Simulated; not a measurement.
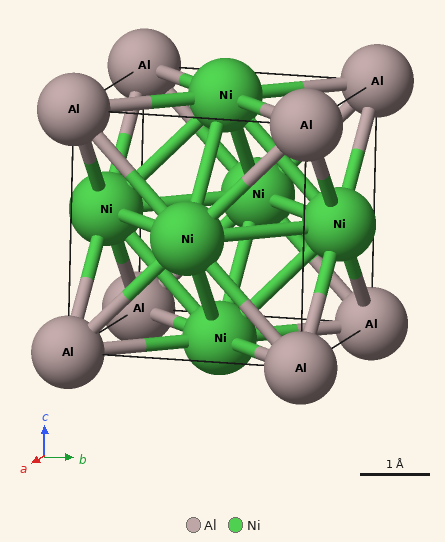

**Figure 1.** The structure as given in the input (ball-and-stick view of the cell of the calculation, set on other vectors, seen slightly off an axis).

**Single-point calculation of AlNi3**

The run: single-point calculation of AlNi3 (4 atoms in the cell). Method and program: DFT PBE, scalar-relativistic, plane waves, PAW, PAW set soft_1, spin-polarised.

The structure derives from a Materials Project entry.

### Input
```yaml
crystal:
  lattice:
    - [3.5664021543, 0.0, -0.130708639]
    - [0.0, 3.5664021543, 0.0]
    - [-0.130708639, 0.0, 3.3049848764]
  atoms:
    - { symbol: Al, position: [0.0, 0.0, 0.0] }
    - { symbol: Ni, position: [0.0, 0.5, 0.5], spin: 0.3 }
    - { symbol: Ni, position: [0.5, 0.0, 0.5], spin: 0.3 }
    - { symbol: Ni, position: [0.5, 0.5, 0.0], spin: 0.3 }
basis:
  ecutwfc: 520.0
kpoints:
  mp_grid: { grid: [12, 12, 12] }
hamiltonian:
  xc: pbe
  pseudopotentials: { kind: paw, paw: { folder: soft_1 } }
scf:
  occupations: { method: gaussian, width: 0.15 }
output:
  forces: true
  stress: true
  eigenvalues: true
  populations: true
  write_density: true
  write_potential: true
  elf: true
  volumetric_format: npy
magnetization:
  spin_polarized: true
```

Command:
```bash
dft run input.yaml --threads 4 --pin off --max-ram 8192MiB --backend cpu --events-out ev --progress --plain --runs-dir out
```

### The program's output
```
Engine: dft, aarch64-unknown-linux-gnu
Pseudopotentials: kind: paw
Pseudopotential: Al, paw, valence charge 3, recommended cutoff 420 eV (normal), [file]
Pseudopotential: Ni, paw, valence charge 18, recommended cutoff 420 eV (normal), [file]
Functional definition: PBE
  parameter kappa = 0.804
  parameter beta = 0.06672455060314922
  exchange = pbe_x(kappa = kappa, mu = beta*pi^2/3)
  correlation = pbe_c(beta = beta)
Crystal: 4 atoms, lattice volume = 41.976 Å³
Basis set: ecut = 520 eV, 1125 PW (Γ), exchange–correlation on 54×54×50 points (8 copies of the dense FFT grid, shifted against one another)
Bands: 35, of which v1, the nominal top of the filled ones, is band 29 counted from 1 (28 counted from 0)
Symmetry: 4 space group operations
Space group: P2/m (ITA 10), of the structure as read, at distance tolerance 3.5e-5 Å
Magnetic group: BNS 10.42 (UNI 49), of the structure as read, at distance tolerance 3.5e-5 Å
k-points: 518 of 1728
Non-local potential: Al, projectors of the file, l = 0: 2, l = 1: 2, l = 2: 1
Non-local potential: Ni, projectors of the file, l = 0: 3, l = 1: 2, l = 2: 3, l = 3: 1
PAW form: soft (Blöchl's): semilocal exchange-correlation on the pseudo side does not see the compensation charge
PAW one-centre angular grid: Al, 110 points (default); XC on 64 Gauss nodes
PAW one-centre angular grid: Ni, 590 points (default); XC on 64 Gauss nodes
Initial density: superposition of atomic densities (chi_scale 0.1, normalization cell)
Starting moments: Σ|m| = 0.9 μB on 3 of 4 sites
Initial wavefunctions: pseudopotential atomic-orbital guess
Functional: x = pbe(κ = 0.804, μ = 0.2195149727645171), c = pbe(β = 0.06672455060314922)
SCF iter   1: F=—  HF=-18055.311010 eV  |F-HF|=—  |Δ(HF+E_count)|=         —  Δρ=5.91e-2 (↑5.91e-2 ↓4.28e-2)  dr2=2.29e0  dr2_m=5.15e-2  M=0.518 μB ∫|m|=0.599 μB  β_m=0.30  ethr=3.10e-3  ⟨swp⟩=5.1  Hψ=144800  notcnv=0
Mixer restart at iter 1: flushing history
preconditioner: auto → Kerker (q_TF=auto, 2.871 Å⁻¹)  [metal: Δε(μ)=0.000 eV  Ē_g=7.472 eV  σ=0.150 eV  W_gap=0.00  n_scr=18 (ndim 8)  ℏωp=32.9 eV  f_vac=0.000  D(μ)=4.11/eV (n_scr^D=54)]
spin=Collinear: Kerker preconditioning applied to the charge; magnetization (m = ρ↑ − ρ↓) channel mixes plain (no charge-response kernel on spin).
SCF iter   2: F=—  HF=-18054.957480 eV  |F-HF|=—  |Δ(HF+E_count)|=   3.54e-1  Δρ=1.76e-2 (↑1.17e-2 ↓1.76e-2)  dr2=2.33e-1  dr2_m=1.12e-2  M=0.577 μB ∫|m|=0.665 μB  β_m=0.31  ethr=3.10e-3  ⟨swp⟩=2.7  Hψ=63077  notcnv=0  defer=1376
SCF iter   3: F=—  HF=-18056.122218 eV  |F-HF|=—  |Δ(HF+E_count)|=    1.16e0  Δρ=1.63e-2 (↑1.03e-2 ↓1.63e-2)  dr2=2.75e-1  dr2_m=6.83e-3  M=0.563 μB ∫|m|=0.658 μB  β_m=0.65  ethr=4.09e-4  ⟨swp⟩=2.4  Hψ=56615  notcnv=0  defer=1376
SCF iter   4: F=—  HF=-18057.938396 eV  |F-HF|=—  |Δ(HF+E_count)|=    1.82e0  Δρ=2.69e-2 (↑1.78e-2 ↓2.69e-2)  dr2=7.08e-1  dr2_m=9.40e-3  M=0.453 μB ∫|m|=0.561 μB  β_m=0.29  ethr=4.09e-4  ⟨swp⟩=2.3  Hψ=59025  notcnv=0  defer=1376
SCF iter   5: F=—  HF=-18057.935664 eV  |F-HF|=—  |Δ(HF+E_count)|=   2.73e-3  Δρ=9.18e-3 (↑9.18e-3 ↓8.12e-3)  dr2=8.49e-2  dr2_m=1.39e-3  M=0.437 μB ∫|m|=0.531 μB  β_m=0.56  ethr=4.09e-4  ⟨swp⟩=2.0  Hψ=62669  notcnv=0  defer=1425
SCF iter   6: F=—  HF=-18058.081175 eV  |F-HF|=—  |Δ(HF+E_count)|=   1.46e-1  Δρ=9.08e-3 (↑9.08e-3 ↓7.38e-3)  dr2=5.60e-2  dr2_m=4.40e-4  M=0.340 μB ∫|m|=0.428 μB  β_m=0.53  ethr=1.49e-4  ⟨swp⟩=2.2  Hψ=69556  notcnv=0  defer=1437
SCF iter   7: F=—  HF=-18058.079955 eV  |F-HF|=—  |Δ(HF+E_count)|=   1.22e-3  Δρ=3.35e-3 (↑3.35e-3 ↓2.45e-3)  dr2=7.85e-3  dr2_m=1.65e-4  M=0.350 μB ∫|m|=0.437 μB  β_m=0.70  ethr=9.82e-5  ⟨swp⟩=2.1  Hψ=58942  notcnv=0  defer=1426
SCF iter   8: F=—  HF=-18058.081904 eV  |F-HF|=—  |Δ(HF+E_count)|=   1.95e-3  Δρ=1.27e-3 (↑1.27e-3 ↓5.32e-4)  dr2=9.15e-4  dr2_m=7.74e-5  M=0.341 μB ∫|m|=0.424 μB  β_m=0.85  ethr=1.38e-5  ⟨swp⟩=2.0  Hψ=55151  notcnv=0  defer=1427
SCF iter   9: F=—  HF=-18058.083271 eV  |F-HF|=—  |Δ(HF+E_count)|=   1.37e-3  Δρ=9.25e-4 (↑9.25e-4 ↓3.93e-4)  dr2=5.06e-4  dr2_m=3.80e-5  M=0.338 μB ∫|m|=0.419 μB  β_m=0.91  ethr=1.61e-6  ⟨swp⟩=2.0  Hψ=52362  notcnv=0  defer=1427
SCF iter  10: F=—  HF=-18058.083561 eV  |F-HF|=—  |Δ(HF+E_count)|=   2.90e-4  Δρ=8.40e-4 (↑8.40e-4 ↓7.43e-4)  dr2=5.90e-4  dr2_m=2.17e-5  M=0.335 μB ∫|m|=0.415 μB  β_m=0.64  ethr=8.87e-7  ⟨swp⟩=2.0  Hψ=63522  notcnv=0  defer=1427
SCF iter  11: F=—  HF=-18058.083514 eV  |F-HF|=—  |Δ(HF+E_count)|=   4.67e-5  Δρ=3.61e-4 (↑3.61e-4 ↓1.44e-4)  dr2=3.66e-5  dr2_m=1.92e-5  M=0.332 μB ∫|m|=0.411 μB  β_m=0.82  ethr=8.87e-7  ⟨swp⟩=2.0  Hψ=50872  notcnv=0  defer=1427
SCF iter  12: F=—  HF=-18058.083485 eV  |F-HF|=—  |Δ(HF+E_count)|=   2.92e-5  Δρ=4.64e-4 (↑2.15e-4 ↓4.64e-4)  dr2=1.27e-4  dr2_m=7.30e-6  M=0.324 μB ∫|m|=0.400 μB  β_m=0.82  ethr=6.43e-8  ⟨swp⟩=2.0  Hψ=65445  notcnv=0  defer=1427
SCF iter  13: F=—  HF=-18058.083518 eV  |F-HF|=—  |Δ(HF+E_count)|=   3.26e-5  Δρ=3.82e-4 (↑3.82e-4 ↓3.67e-4)  dr2=1.40e-4  dr2_m=1.29e-7  M=0.317 μB ∫|m|=0.391 μB  β_m=0.61  ethr=6.43e-8  ⟨swp⟩=2.0  Hψ=66343  notcnv=0  defer=1427
SCF iter  14: F=—  HF=-18058.083509 eV  |F-HF|=—  |Δ(HF+E_count)|=   9.10e-6  Δρ=1.30e-4 (↑1.22e-4 ↓1.30e-4)  dr2=1.62e-5  dr2_m=2.03e-8  M=0.316 μB ∫|m|=0.390 μB  β_m=0.81  ethr=6.43e-8  ⟨swp⟩=2.5  Hψ=60926  notcnv=0  defer=1427
SCF iter  15: F=—  HF=-18058.083509 eV  |F-HF|=—  |Δ(HF+E_count)|=   1.45e-7  Δρ=5.23e-5 (↑5.23e-5 ↓4.72e-5)  dr2=2.68e-6  dr2_m=3.41e-8  M=0.316 μB ∫|m|=0.390 μB  β_m=0.76  ethr=2.84e-8  ⟨swp⟩=2.1  Hψ=48443  notcnv=0  defer=1427
SCF iter  16: F=—  HF=-18058.083509 eV  |F-HF|=—  |Δ(HF+E_count)|=   1.24e-7  Δρ=7.83e-6 (↑7.83e-6 ↓5.03e-6)  dr2=4.05e-8  dr2_m=3.30e-9  M=0.316 μB ∫|m|=0.390 μB  β_m=0.82  ethr=4.70e-9  ⟨swp⟩=2.2  Hψ=48415  notcnv=0  defer=1427
SCF iter  17: F=—  HF=-18058.083509 eV  |F-HF|=—  |Δ(HF+E_count)|=   1.79e-8  Δρ=1.24e-5 (↑1.11e-5 ↓1.24e-5)  dr2=1.48e-7  dr2_m=9.46e-10  M=0.316 μB ∫|m|=0.390 μB  β_m=0.82  ethr=7.11e-11  ⟨swp⟩=2.0  Hψ=66107  notcnv=0  defer=1427
SCF iter  18: F=—  HF=-18058.083509 eV  |F-HF|=—  |Δ(HF+E_count)|=   6.10e-9  Δρ=2.72e-6 (↑2.70e-6 ↓2.72e-6)  dr2=9.12e-9  dr2_m=3.95e-11  M=0.316 μB ∫|m|=0.390 μB  β_m=0.91  ethr=7.11e-11  ⟨swp⟩=2.0  Hψ=52500  notcnv=0  defer=1427
SCF iter  19: F=-18058.083509 eV  HF=-18058.083509 eV  |F-HF|=8.51e-10  |Δ(HF+E_count)|=  4.77e-10  Δρ=1.17e-6 (↑1.00e-6 ↓1.17e-6)  dr2=1.08e-9  dr2_m=4.17e-12  M=0.316 μB ∫|m|=0.389 μB  ethr=1.60e-11  ⟨swp⟩=10.7  Hψ=232461  notcnv=0
SCF 1 converged in 19 iterations: F = -18058.083509 eV  dr2 = 1.08e-9
  greatest PAW one-centre occupation: 1.001 electrons in one spin orbital (limit 2), on the Ni atom at site 2 (counted from 0), in its partial waves of l = 1
```

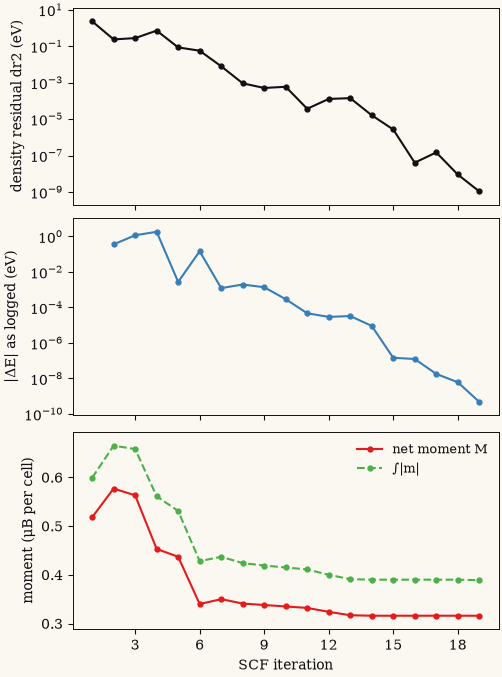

**Figure 2.** Convergence of the self-consistent field: density residual dr2, size of the energy change and magnetic moment against the SCF iteration. The residual falls unevenly and jumps up by a factor of two or more 3 times on the way down. The net moment goes from 0.5 to 0.3 μB per cell.

```
SCF converged after 19 iterations
Magnetization: 0.3155 μB (28.6578 up, 28.3422 down)
Absolute magnetization: 0.3896 μB (∫|ρ↑−ρ↓|, with the PAW one-centre terms)
Spin contamination: 0.0062 ħ² per cell (⟨S²⟩ above its minimum at these occupations)
Per-site moments (μB) at R_I (Å): [(-0.005629397355464867, 0.9647567152738659), (0.11484209780887314, 0.9647567152738656), (0.1140979218300496, 0.9647567152738659), (0.12134265638818192, 0.9647567152738656)]
Free energy (F): -18058.083509 eV
Harris-Foulkes:  -18058.083509 eV  (|F-HF|=8.51e-10)
Internal energy: -18058.037532 eV  (E = F + TS)
E sigma→0 (E₀):  -18058.060520 eV
Entropy (-TS):   -0.045977 eV (-11.494 meV/atom)
Fermi energy:    17.123672 eV
--- Per-component energies (eV) ---
  E_band       = -868.407693
  E_kinetic    = 1054.707182
  E_local      = -9599.581939  (includes V_loc(G=0)·N_el)
  E_nonlocal   = -341.811423
  E_hartree    = 5148.969961
  E_xc         = -381.425146
  E_vxc        = -472.922757  (∫ρ·V_xc dr)
  E_paw        = -5442.814034  (= ΣΔE_a)
  E_vpaw       = -1806.743033  (= ΣTr[D̂ρ^β])
  E_aug_tail   = 0.001247  (compensation charges beyond the density's cutoff)
  E_ewald      = -8496.083380
  E_smearing   = -0.045977  (= −TS)
  E_closure    = -0.000000  (closes the sum)
  Σ components = -18058.083509   (vs F -18058.083509, Δ=0.00e0)
--- Forces (eV/Å), atoms counted from 1 ---
  atom   1  Al     0.00000000     0.00000000     0.00000000
  atom   2  Ni     0.00000000     0.00000000     0.00000000
  atom   3  Ni     0.00000000     0.00000000     0.00000000
  atom   4  Ni    -0.00000000     0.00000000    -0.00000000
  max |Σ_I F_I| component: 2.48e-29 eV/Å
--- Stress (GPa, compression-positive) ---
       17.299401       0.000000      14.090045
        0.000000      14.626021       0.000000
       14.090045       0.000000      22.424280
  P = ⅓ Tr σ = 18.1166 GPa (181.166 kbar)
--- Band table (eV; the first three rows and the last of 1036) ---
  k-point 0 ↑: bands = ["-86.0258", "-85.9991", "-85.9424", "-46.5364", "-46.5190", "-46.4820", "-46.3991", "-46.3915", "-46.3715", "-46.2933", "-46.2931", "-46.2792", "6.6154", "12.3721", "13.0718", "13.2046", "13.4804", "13.5906", "13.6522", "15.4891", "15.5544", "16.0309", "16.4196", "16.7556", "16.9309", "17.0198", "17.3013", "17.3367", "17.3892", "17.4303", "19.2402", "23.5817", "24.0217", "25.7583", "28.9267"]
  k-point 1 ↑: bands = ["-86.0253", "-85.9991", "-85.9428", "-46.5329", "-46.5184", "-46.4803", "-46.3992", "-46.3909", "-46.3708", "-46.2967", "-46.2954", "-46.2815", "6.7151", "12.4179", "13.1357", "13.1664", "13.5081", "13.6005", "13.6614", "15.4335", "15.4829", "15.9776", "16.4235", "16.7143", "16.8345", "16.8569", "16.9678", "17.0232", "17.9736", "17.9957", "18.7698", "23.5786", "24.0951", "26.3503", "28.6441"]
  k-point 2 ↑: bands = ["-86.0241", "-85.9990", "-85.9441", "-46.5228", "-46.5165", "-46.4755", "-46.3995", "-46.3889", "-46.3688", "-46.3068", "-46.3022", "-46.2874", "7.0120", "12.5296", "13.0228", "13.3333", "13.5847", "13.6286", "13.6895", "15.2894", "15.3068", "15.8397", "16.4340", "16.4999", "16.5013", "16.5935", "16.8309", "17.0225", "17.7819", "18.7321", "18.7465", "23.5690", "24.2309", "27.3911", "28.0360"]
  k-point 517 ↓: bands = ["-85.8661", "-85.8637", "-85.7963", "-46.4053", "-46.4052", "-46.3344", "-46.3227", "-46.2408", "-46.1760", "-46.1635", "-46.1557", "-46.0930", "11.1291", "12.8100", "12.9383", "13.0758", "14.4924", "14.7249", "14.8983", "15.1079", "15.2350", "15.2401", "15.6412", "15.7604", "16.0052", "16.1512", "16.3266", "16.8989", "17.0494", "17.1079", "17.3356", "20.9139", "21.1505", "21.7404", "22.3456"]
--- Löwdin populations: 4 sites ---
  site symbol       q [e]    m [muB]
     0     Al      3.5279    -0.0179
     1     Ni     17.6283     0.1127
     2     Ni     17.6295     0.1119
     3     Ni     17.6310     0.1200
  spilling = 0.010233 (of n_electrons = 57.000000)
```

### File populations.tsv
```
# site	symbol	l	j	q_up	q_dn
# orbitals = lowdin
# n_electrons = 57.000000
# spilling = 0.010233
0	Al	0_3S	-	0.560739	0.559841
0	Al	1_3P	-	1.194264	1.213105
1	Ni	0_3S	-	0.992410	0.992453
1	Ni	0_4S	-	0.350933	0.352949
1	Ni	1_3P	-	2.993712	2.993810
1	Ni	2_3D	-	4.533455	4.418575
2	Ni	0_3S	-	0.992191	0.992236
2	Ni	0_4S	-	0.349697	0.351726
2	Ni	1_3P	-	2.993543	2.993648
2	Ni	2_3D	-	4.535290	4.421172
3	Ni	0_3S	-	0.993588	0.993627
3	Ni	0_4S	-	0.364763	0.367194
3	Ni	1_3P	-	2.995237	2.995317
3	Ni	2_3D	-	4.521899	4.399354
```

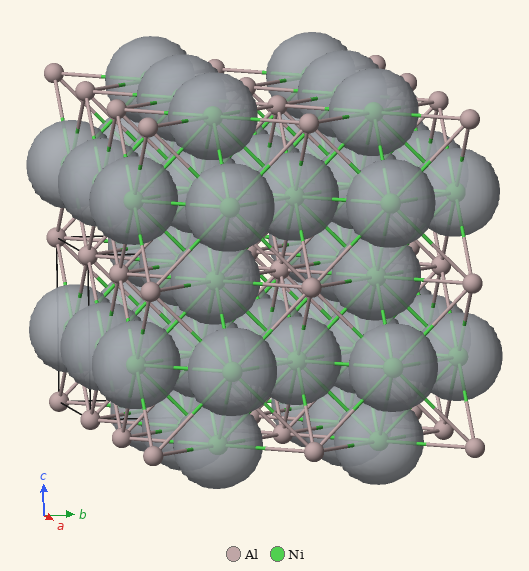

**Figure 3.** Isosurface of the valence electron density at 0.5 e/Å³ (grey), seen slightly off an axis. Sticks mark near contacts. The outline is the cell set on symmetry axes. At this value the density breaks into separate islands; it holds about 85 % of the electrons treated as valence (semicore included). It is pinched off along the Ni–Ni (2.34 Å), Al–Ni (2.34 Å), Al–Ni (2.43 Å) and Ni–Ni (2.43 Å) contacts. On the grid the lowest density along these lines, outside the cores, is 0.42 e/Å³ (Ni–Ni, 2.34 Å), 0.3 e/Å³ (Al–Ni, 2.34 Å), 0.27 e/Å³ (Al–Ni, 2.43 Å) and 0.37 e/Å³ (Ni–Ni, 2.43 Å). In a PAW calculation such maps are meaningful between the atoms, not at the nuclei.

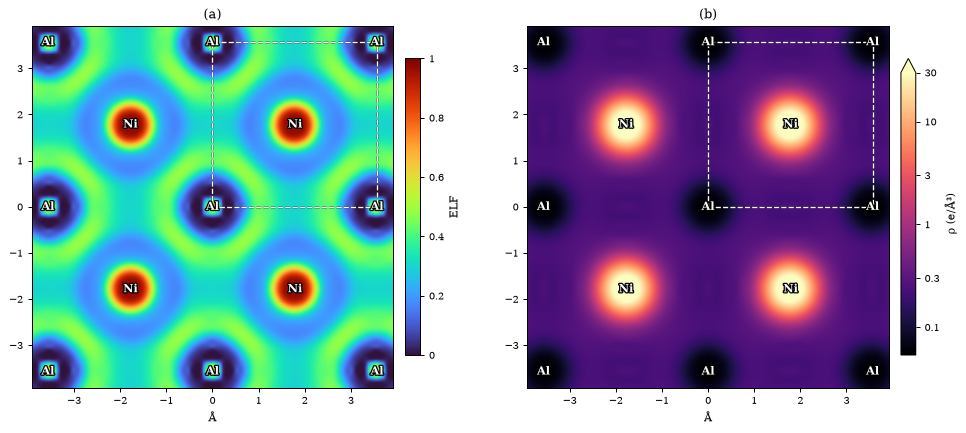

**Figure 4.** (a) ELF; (b) valence electron density on the (100) plane of the conventional cell. Atoms in the plane: Al and Ni. Al–Ni (2.52 Å): ρ is about 0.3 e/Å³ halfway; the ELF is about 0.35 at the midpoint, as expected for metallic bonding. Away from the nuclei the density in this plane falls to 0.21 e/Å³ at its lowest. The strong features right at Ni lie inside the PAW spheres (semicore, d or f shells) and say nothing about bonding.

### Key numbers

```json
{"quantity": "outcome", "value": "converged"}
{"quantity": "space group (tolerance 0.01 Å)", "value": "P2/m (10)"}
{"quantity": "electrons treated", "value": "57"}
{"quantity": "free energy", "value": "−18058.0835 eV"}
{"quantity": "Fermi energy", "value": "17.124 eV"}
{"quantity": "gap on the k-point mesh", "value": "none (metallic)"}
{"quantity": "net moment of the cell", "value": "0.32 μB"}
{"quantity": "integrated absolute moment", "value": "0.39 μB"}
{"quantity": "pressure", "value": "18.12 GPa"}
{"quantity": "largest force (length of the vector)", "value": "under 0.001 eV/Å"}
{"quantity": "hardware", "value": "4 threads of Arm Neoverse N1, 98 GiB of memory available, shared host"}
{"quantity": "wall time", "value": "2.3 min (CPU time 9 min)"}
{"quantity": "peak memory", "value": "1.5 GiB"}
```

The electronic state found may not be the lowest one. The cell is under a pressure of 18.1 GPa at this level, so it is not at its equilibrium volume.
